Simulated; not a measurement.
**Geometry relaxation of Ti8Al2C3Cl (part 1 of 3)**

Ti8Al2C3Cl (slab, 14 atoms in the cell), computed with DFT PBEsol, scalar-relativistic, plane waves, PAW, spin-polarised.

The structure derives from a Materials Project entry. The input holds or restrains some coordinates. Forces given for the steps count only the free coordinates. It belongs to a series of runs on one base structure; here: Cl at a bridge Ti-Ti site, atoms relaxed.

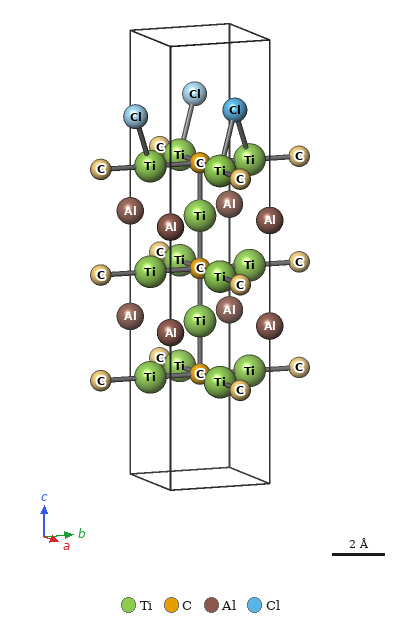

The input geometry (ball-and-stick view of the cell of the calculation, with the vacuum cut short, seen slightly off an axis; neighbours outside the cell are drawn fainter). An atom can appear more than once, as a periodic image.

**Input**
```yaml
crystal:
  lattice:
    - [4.16993733, 0.0, 0.0]
    - [0.0, 4.16993733, 0.0]
    - [0.0, 0.0, 28.5198744038]
  atoms:
    - { symbol: Ti, position: [0.5, 0.0, 0.3155694121] }
    - { symbol: Ti, position: [0.0, 0.5, 0.3155694121] }
    - { symbol: C, position: [0.5, 0.5, 0.3155694121] }
    - { symbol: Ti, position: [0.5, 0.5, 0.388675225] }
    - { symbol: Al, position: [0.0, 0.0, 0.388675225] }
    - { symbol: Ti, position: [0.5, 0.0, 0.4617810379] }
    - { symbol: Ti, position: [0.0, 0.5, 0.4617810379] }
    - { symbol: C, position: [0.5, 0.5, 0.4617810379] }
    - { symbol: Ti, position: [0.5, 0.5, 0.5348868507] }
    - { symbol: Al, position: [0.0, 0.0, 0.5348868507] }
    - { symbol: Ti, position: [0.5, 0.0, 0.6079926636] }
    - { symbol: Ti, position: [0.0, 0.5, 0.6079926636] }
    - { symbol: C, position: [0.5, 0.5, 0.6079926636] }
    - { symbol: Cl, position: [0.75, 0.75, 0.6844305879], spin: 1.0 }
basis:
  ecutwfc: 420.0
  fft_grid_basis: typed
kpoints:
  mp_grid: { grid: [6, 6, 1] }
hamiltonian:
  xc: pbesol
  pseudopotentials: { kind: paw }
scf:
  occupations: { method: gaussian, width: 0.1 }
output:
  forces: true
  eigenvalues: true
  populations: true
efield:
  axis: 3
  dipole_correction: true
  ramp_width: 0.04
magnetization:
  spin_polarized: true
relax:
  adjacent_minimum: "off"
  f_tol: 0.04
  max_steps: 40
  constraints: [{ sites: [0, 1, 2, 3, 4] }]
```

Run on 2 threads of Intel Xeon @ 2.50GHz (Skylake/Cascade Lake), 64 GiB of memory available, shared host.

Launch command:
```bash
dft run input.yaml --threads 2 --pin off --max-ram 4423MiB --backend cpu --events-out ev --progress --plain --runs-dir out
```

**The program's output**
```
Engine: dft, x86_64-unknown-linux-gnu
Pseudopotentials: kind: paw
Pseudopotential: Ti, paw, valence charge 12, recommended cutoff 420 eV (normal), Ti.paw
Pseudopotential: C, paw, valence charge 4, recommended cutoff 420 eV (normal), C.paw
Pseudopotential: Al, paw, valence charge 3, recommended cutoff 420 eV (normal), Al.paw
Pseudopotential: Cl, paw, valence charge 7, recommended cutoff 420 eV (normal), Cl.paw
Functional definition: PBEsol
  exchange = pbesol_x
  correlation = pbesol_c
Crystal: 14 atoms, lattice volume = 495.914 Å³
Basis set: ecut = 420 eV, 9631 PW (Γ), exchange–correlation on 60×60×384 points (8 copies of the dense FFT grid, shifted against one another)
Bands: 75, of which v1, the nominal top of the filled ones, is band 61 counted from 1 (60 counted from 0)
Symmetry: 2 space group operations
k-points: 13 of 36 (time reversal used)
Non-local potential: Ti, projectors of the file, l = 0: 3, l = 1: 2, l = 2: 3, l = 3: 1
Non-local potential: C, projectors of the file, l = 0: 2, l = 1: 2, l = 2: 1
Non-local potential: Al, projectors of the file, l = 0: 2, l = 1: 2, l = 2: 1
Non-local potential: Cl, projectors of the file, l = 0: 2, l = 1: 2, l = 2: 2
PAW form: soft (Blöchl's): semilocal exchange-correlation on the pseudo side does not see the compensation charge
PAW frozen core: Ti, regenerated for the run's functional, and the local potential with it (the file was generated under x = pbe(κ = 0.804, μ = 0.2195149727645171), c = pbe(β = 0.06672455060314922))
PAW frozen core: C, regenerated for the run's functional, and the local potential with it (the file was generated under x = pbe(κ = 0.804, μ = 0.2195149727645171), c = pbe(β = 0.06672455060314922))
PAW frozen core: Al, regenerated for the run's functional, and the local potential with it (the file was generated under x = pbe(κ = 0.804, μ = 0.2195149727645171), c = pbe(β = 0.06672455060314922))
PAW frozen core: Cl, regenerated for the run's functional, and the local potential with it (the file was generated under x = pbe(κ = 0.804, μ = 0.2195149727645171), c = pbe(β = 0.06672455060314922))
PAW one-centre angular grid: Ti, 590 points (default); XC on 64 Gauss nodes
PAW one-centre angular grid: C, 110 points (default); XC on 64 Gauss nodes
PAW one-centre angular grid: Al, 110 points (default); XC on 64 Gauss nodes
PAW one-centre angular grid: Cl, 110 points (default); XC on 64 Gauss nodes
Initial density: superposition of atomic densities (neutral atoms: chi_scale 0, normalization atom)
Starting moments: Σ|m| = 1 μB on 1 of 14 sites
Initial wavefunctions: pseudopotential atomic-orbital guess
Functional: x = pbesol(κ = 0.804, μ = 0.12345679012345678), c = pbesol(β = 0.046)
SCF iter   1: F=—  HF=-22661.271867 eV  |F-HF|=—  |Δ(HF+E_count)|=         —  Δρ=4.21e-2 (↑4.21e-2 ↓4.14e-2)  dr2=9.89e1  dr2_m=1.21e-1  M=0.173 μB ∫|m|=0.406 μB  β_m=0.36  ethr=3.10e-3  p=0.000 e·Å  D=5.05e-7 V/Å  ΔV_dip=-0.00 eV  dr2_dipole=3.96e-1  V_vac-E_F(+/−)=8.09/8.09 eV  ⟨swp⟩=7.9  Hψ=9063  notcnv=0
Mixer restart at iter 1: flushing history
efield: sawtooth ramp at fractional position 0.9800 (placed from the atoms, in the widest stretch of the axis that holds none; the zero of the levels goes with the place), width 0.0400; the density the first Hamiltonian is built on has a dipole p = 0.000 e·Å; the dipole correction subtracts the counter field D = 5.05e-7 V/Å, which shifts the + side's vacuum level by -0.00 eV against the − side's; the planar-averaged density in the ramp window peaks in size at 5.4e-6 e/Å³
preconditioner: auto → LDOS  [metal: Δε(μ)=0.025 eV  Ē_g=6.009 eV  σ=0.100 eV  W_gap=0.14  n_scr=90 (ndim 8)  ℏωp=12.6 eV  f_vac=0.516  D(μ)=12.17/eV (n_scr^D=70)]
spin=Collinear: LDOS preconditioning applied to the charge; magnetization (m = ρ↑ − ρ↓) channel mixes plain (no charge-response kernel on spin).
SCF iter   2: F=—  HF=-22651.064578 eV  |F-HF|=—  |Δ(HF+E_count)|=    1.02e1  Δρ=2.51e-2 (↑2.51e-2 ↓2.45e-2)  dr2=3.54e1  dr2_m=7.63e-2  M=0.107 μB ∫|m|=0.264 μB  β_m=0.51  ethr=3.10e-3  p=-0.099 e·Å  D=-3.61e-2 V/Å  ΔV_dip=1.03 eV  dr2_dipole=1.06e-2  V_vac-E_F(+/−)=7.31/6.28 eV  ⟨swp⟩=4.2  Hψ=4844  notcnv=0  defer=111
density mixer auto → msr1: a metal under ldos (density of states about μ 2.01 of a free-electron gas's, 90 screened modes)
SCF iter   3: F=—  HF=-22645.967024 eV  |F-HF|=—  |Δ(HF+E_count)|=    5.10e0  Δρ=6.04e-3 (↑6.04e-3 ↓5.77e-3)  dr2=6.77e-1  dr2_m=6.88e-3  M=0.016 μB ∫|m|=0.089 μB  β_m=0.60  ethr=3.10e-3  p=-0.259 e·Å  D=-9.46e-2 V/Å  ΔV_dip=2.70 eV  dr2_dipole=1.69e-1  V_vac-E_F(+/−)=6.24/3.54 eV  ⟨swp⟩=4.6  Hψ=5080  notcnv=0  defer=110
SCF iter   4: F=—  HF=-22645.960010 eV  |F-HF|=—  |Δ(HF+E_count)|=   7.01e-3  Δρ=2.16e-3 (↑2.04e-3 ↓2.16e-3)  dr2=1.35e-1  dr2_m=2.35e-3  M=0.002 μB ∫|m|=0.052 μB  β_m=0.64  ethr=5.60e-4  p=-0.191 e·Å  D=-6.98e-2 V/Å  ΔV_dip=1.99 eV  dr2_dipole=2.25e-2  V_vac-E_F(+/−)=5.89/3.90 eV  ⟨swp⟩=3.3  Hψ=3194  notcnv=0  defer=105
SCF iter   5: F=—  HF=-22645.961594 eV  |F-HF|=—  |Δ(HF+E_count)|=         —  Δρ=6.35e-4 (↑6.35e-4 ↓5.61e-4)  dr2=6.95e-3  dr2_m=3.08e-4  M=-0.007 μB ∫|m|=0.023 μB  β_m=0.64  ethr=1.12e-4  p=-0.191 e·Å  D=-6.97e-2 V/Å  ΔV_dip=1.99 eV  dr2_dipole=8.90e-6  V_vac-E_F(+/−)=5.82/3.83 eV  ⟨swp⟩=2.2  Hψ=2797  notcnv=0  defer=105
SCF iter   6: F=—  HF=-22645.961627 eV  |F-HF|=—  |Δ(HF+E_count)|=   3.34e-5  Δρ=2.51e-4 (↑2.15e-4 ↓2.51e-4)  dr2=1.75e-3  dr2_m=4.16e-5  M=-0.007 μB ∫|m|=0.016 μB  β_m=0.68  ethr=5.74e-6  p=-0.191 e·Å  D=-6.97e-2 V/Å  ΔV_dip=1.99 eV  dr2_dipole=2.84e-4  V_vac-E_F(+/−)=5.79/3.81 eV  ⟨swp⟩=2.8  Hψ=2978  notcnv=0  defer=105
SCF iter   7: F=—  HF=-22645.961801 eV  |F-HF|=—  |Δ(HF+E_count)|=   1.73e-4  Δρ=1.47e-4 (↑1.47e-4 ↓1.15e-4)  dr2=6.20e-4  dr2_m=1.12e-5  M=-0.006 μB ∫|m|=0.010 μB  β_m=0.65  ethr=1.44e-6  p=-0.193 e·Å  D=-7.02e-2 V/Å  ΔV_dip=2.00 eV  dr2_dipole=5.46e-5  V_vac-E_F(+/−)=5.80/3.79 eV  ⟨swp⟩=2.3  Hψ=2753  notcnv=0  defer=105
SCF iter   8: F=—  HF=-22645.961871 eV  |F-HF|=—  |Δ(HF+E_count)|=   7.05e-5  Δρ=6.92e-5 (↑6.92e-5 ↓4.74e-5)  dr2=1.65e-4  dr2_m=1.42e-6  M=-0.004 μB ∫|m|=0.006 μB  β_m=0.67  ethr=5.12e-7  p=-0.192 e·Å  D=-7.02e-2 V/Å  ΔV_dip=2.00 eV  dr2_dipole=6.61e-6  V_vac-E_F(+/−)=5.79/3.79 eV  ⟨swp⟩=2.0  Hψ=2732  notcnv=0  defer=105
SCF iter   9: F=—  HF=-22645.961862 eV  |F-HF|=—  |Δ(HF+E_count)|=   8.69e-6  Δρ=2.17e-5 (↑2.17e-5 ↓2.12e-5)  dr2=8.83e-6  dr2_m=4.48e-7  M=-0.003 μB ∫|m|=0.004 μB  β_m=0.61  ethr=1.36e-7  p=-0.192 e·Å  D=-7.01e-2 V/Å  ΔV_dip=2.00 eV  dr2_dipole=2.47e-7  V_vac-E_F(+/−)=5.79/3.79 eV  ⟨swp⟩=2.0  Hψ=2750  notcnv=0  defer=105
SCF iter  10: F=—  HF=-22645.961862 eV  |F-HF|=—  |Δ(HF+E_count)|=   2.49e-7  Δρ=9.37e-6 (↑9.37e-6 ↓7.74e-6)  dr2=8.86e-7  dr2_m=2.57e-7  M=-0.002 μB ∫|m|=0.003 μB  β_m=0.81  ethr=7.30e-9  p=-0.192 e·Å  D=-7.00e-2 V/Å  ΔV_dip=2.00 eV  dr2_dipole=4.06e-7  V_vac-E_F(+/−)=5.79/3.79 eV  ⟨swp⟩=14.2  Hψ=9707  notcnv=0
SCF iter  11: F=—  HF=-22645.961863 eV  |F-HF|=—  |Δ(HF+E_count)|=   9.42e-7  Δρ=4.98e-6 (↑4.98e-6 ↓4.25e-6)  dr2=5.20e-7  dr2_m=5.84e-8  M=-0.001 μB ∫|m|=0.002 μB  β_m=0.75  ethr=7.32e-10  p=-0.192 e·Å  D=-7.00e-2 V/Å  ΔV_dip=2.00 eV  dr2_dipole=1.99e-7  V_vac-E_F(+/−)=5.79/3.79 eV  ⟨swp⟩=3.9  Hψ=4850  notcnv=0
SCF iter  12: F=-22645.961863 eV  HF=-22645.961863 eV  |F-HF|=5.41e-8  |Δ(HF+E_count)|=   9.86e-9  Δρ=2.57e-6 (↑1.78e-6 ↓2.57e-6)  dr2=7.83e-8  dr2_m=1.75e-8  M=-0.001 μB ∫|m|=0.001 μB  ethr=4.30e-10  p=-0.192 e·Å  D=-7.00e-2 V/Å  ΔV_dip=2.00 eV  dr2_dipole=2.99e-8  V_vac-E_F(+/−)=5.79/3.79 eV  ⟨swp⟩=2.3  Hψ=3683  notcnv=0
WARN: the starting moments were not kept: the SCF closed with an absolute magnetisation of 9.7e-4 μB, where they sum to 1 μB in size (1 site). That is at most 0.1 of that sum. Measured as dr2_m measures the in/out step, that magnetisation stands 7.4e-8 eV from none, at or under the dr2_threshold of 4.0e-5 eV: it is no larger than a step whose dr2_m would equal this threshold. The system may hold no moment; this SCF shows only that its start led to no more than that. To try another start: raise the starting moments (crystal.atoms[].spin, magnetization.per_species, magnetization.initial_magnetization, or on a non-collinear deck that types none of these the spinor_matrix: blocks that start its atoms; where the total moment is fixed, keep their sum and leave initial_magnetization as it is; typed ones take the place of any that the run laid by itself, positive ones on a crystal's lanthanoids without a Hubbard term where scf.initial_density.shell_occupations: [] is typed) or, if the notice of its spin-set hold's release reads "site moments contracting" or "site moments show no strong build", lengthen the hold (scf.mixing.spin_hold: { on: { confirm: 4 } }). Each may lead to a state that holds a moment. A second SCF, from the converged charge density, with the starting moments and any scf.initial_density.shell_occupations laid on it anew, would have followed, and was not run: the deck does not ask for one (magnetization.retry_lost_moments is false, the default). To let it run, set magnetization.retry_lost_moments: true and run the deck again, where that key's refused combinations let it; where memory then withholds it, that run's warning says so.
SCF 1 converged in 12 iterations: F = -22645.961863 eV  dr2 = 7.83e-8
  greatest PAW one-centre occupation: 0.999 electrons in one spin orbital (limit 2), on the Ti atom at site 3 (counted from 0), in its partial waves of l = 0
relax step   1: F+E_penalty+E_count = -22645.96186309 eV  Δ(F+E_penalty+E_count) = +0.000e0 eV  max|allowed force component| = 1.229e0 eV/Å  Δτ_max = 0.0000 Å  (12 SCF iters, dr2 threshold 4.00e-5 eV, accepted)
Initial density: handed on by an earlier stage of this run
Starting moments: Σ|m| = 1 μB on 1 of 14 sites; this step starts from the density that it was given
Initial wavefunctions: those handed on with the density
iter 1 solved again at ethr=8.06e-4 eV; its pass at ethr=3.10e-3 eV (dr2=9.75e-1 eV) is discarded
SCF iter   1: F=—  HF=-22646.452272 eV  |F-HF|=—  |Δ(HF+E_count)|=         —  Δρ=3.28e-3 (↑2.99e-3 ↓3.28e-3)  dr2=8.65e-1  dr2_m=1.90e-2  M=-0.002 μB ∫|m|=0.055 μB  β_m=0.30  ethr=8.06e-4  p=-0.192 e·Å  D=-7.00e-2 V/Å  ΔV_dip=2.00 eV  dr2_dipole=4.17e-1  V_vac-E_F(+/−)=5.76/3.77 eV  ⟨swp⟩=1.2  Hψ=6010  notcnv=0  defer=94
efield: sawtooth ramp at fractional position 0.9800 (handed on by an earlier solve), width 0.0400; the density the first Hamiltonian is built on has a dipole p = -0.192 e·Å; the dipole correction subtracts the counter field D = -7.00e-2 V/Å, which shifts the + side's vacuum level by +2.00 eV against the − side's; the planar-averaged density in the ramp window peaks in size at 5.2e-6 e/Å³
preconditioner: auto → LDOS  [metal: Δε(μ)=0.027 eV  Ē_g=4.864 eV  σ=0.100 eV  W_gap=0.15  n_scr=90 (ndim 8)  ℏωp=12.6 eV  f_vac=0.533  D(μ)=10.46/eV (n_scr^D=60)]
spin=Collinear: LDOS preconditioning applied to the charge; magnetization (m = ρ↑ − ρ↓) channel mixes plain (no charge-response kernel on spin).
SCF iter   2: F=—  HF=-22646.423260 eV  |F-HF|=—  |Δ(HF+E_count)|=   2.90e-2  Δρ=2.12e-3 (↑2.03e-3 ↓2.12e-3)  dr2=3.57e-1  dr2_m=1.05e-2  M=-0.002 μB ∫|m|=0.040 μB  β_m=0.47  ethr=7.15e-4  p=-0.165 e·Å  D=-6.02e-2 V/Å  ΔV_dip=1.72 eV  dr2_dipole=1.73e-1  V_vac-E_F(+/−)=5.49/3.78 eV  ⟨swp⟩=1.7  Hψ=2133  notcnv=0  defer=96
density mixer auto → msr1: a metal under ldos (density of states about μ 2.14 of a free-electron gas's, 90 screened modes)
SCF iter   3: F=—  HF=-22646.418809 eV  |F-HF|=—  |Δ(HF+E_count)|=   4.45e-3  Δρ=5.87e-4 (↑5.44e-4 ↓5.87e-4)  dr2=4.58e-3  dr2_m=1.00e-3  M=-0.002 μB ∫|m|=0.012 μB  β_m=0.48  ethr=2.95e-4  p=-0.141 e·Å  D=-5.15e-2 V/Å  ΔV_dip=1.47 eV  dr2_dipole=1.88e-3  V_vac-E_F(+/−)=5.26/3.79 eV  ⟨swp⟩=1.8  Hψ=2358  notcnv=0  defer=94
SCF iter   4: F=—  HF=-22646.419525 eV  |F-HF|=—  |Δ(HF+E_count)|=   7.17e-4  Δρ=2.25e-4 (↑2.25e-4 ↓2.08e-4)  dr2=1.10e-3  dr2_m=1.34e-4  M=-0.001 μB ∫|m|=0.007 μB  β_m=0.55  ethr=3.78e-6  p=-0.135 e·Å  D=-4.93e-2 V/Å  ΔV_dip=1.41 eV  dr2_dipole=1.24e-4  V_vac-E_F(+/−)=5.20/3.79 eV  ⟨swp⟩=2.7  Hψ=3295  notcnv=0  defer=92
SCF iter   5: F=—  HF=-22646.419771 eV  |F-HF|=—  |Δ(HF+E_count)|=   2.46e-4  Δρ=1.07e-4 (↑1.06e-4 ↓1.07e-4)  dr2=2.30e-4  dr2_m=2.80e-5  M=-0.001 μB ∫|m|=0.004 μB  β_m=0.60  ethr=9.08e-7  p=-0.134 e·Å  D=-4.90e-2 V/Å  ΔV_dip=1.40 eV  dr2_dipole=1.33e-5  V_vac-E_F(+/−)=5.19/3.79 eV  ⟨swp⟩=2.0  Hψ=2755  notcnv=0  defer=92
iter 6 did not close the SCF: its close was put off for a magnetic moment that had not settled (scf_convergence_deferred on its scf_iter line)
SCF iter   6: F=-22646.419838 eV  HF=-22646.419841 eV  |F-HF|=3.75e-6  |Δ(HF+E_count)|=   7.04e-5  Δρ=2.06e-5 (↑1.92e-5 ↓2.06e-5)  dr2=1.24e-5  dr2_m=4.05e-7  M=-0.001 μB ∫|m|=0.001 μB  β_m=0.60  ethr=7.81e-8  p=-0.133 e·Å  D=-4.87e-2 V/Å  ΔV_dip=1.39 eV  dr2_dipole=4.49e-7  V_vac-E_F(+/−)=5.18/3.79 eV  ⟨swp⟩=12.8  Hψ=9490  notcnv=0
SCF iter   7: F=-22646.419846 eV  HF=-22646.419845 eV  |F-HF|=8.23e-7  |Δ(HF+E_count)|=   3.64e-6  Δρ=7.71e-6 (↑7.71e-6 ↓6.63e-6)  dr2=1.18e-6  dr2_m=5.98e-8  M=-0.001 μB ∫|m|=0.001 μB  ethr=1.02e-8  p=-0.133 e·Å  D=-4.86e-2 V/Å  ΔV_dip=1.39 eV  dr2_dipole=1.51e-8  V_vac-E_F(+/−)=5.18/3.79 eV  ⟨swp⟩=2.0  Hψ=5185  notcnv=0
the starting moments were not kept: the SCF closed with an absolute magnetisation of 8.1e-4 μB, where they sum to 1 μB in size (1 site). That is at most 0.1 of that sum. Measured as dr2_m measures the in/out step, that magnetisation stands 5.3e-8 eV from none, at or under the dr2_threshold of 9.4e-5 eV: it is no larger than a step whose dr2_m would equal this threshold.
SCF 2 converged in 7 iterations: F = -22646.419846 eV  dr2 = 1.18e-6
[... from here on the iterations of each SCF are left out, up to the last one ...]
relax step   2: F+E_penalty+E_count = -22646.41984594 eV  Δ(F+E_penalty+E_count) = -4.580e-1 eV  max|allowed force component| = 7.282e-1 eV/Å  Δτ_max = 0.1947 Å  (7 SCF iters, dr2 threshold 9.45e-5 eV, accepted)
[... from here on the SCF iterations and repeated set-up lines of each step are left out, up to the last step ...]
SCF 3 converged in 7 iterations: F = -22646.633708 eV  dr2 = 5.91e-7
```

Timing: the PBEsol relaxation behind this (14 atoms in its input) needed 14 min on 2 threads of Intel Xeon Platinum 8259CL (Skylake/Cascade Lake). The machine was shared, and the program was a development build.
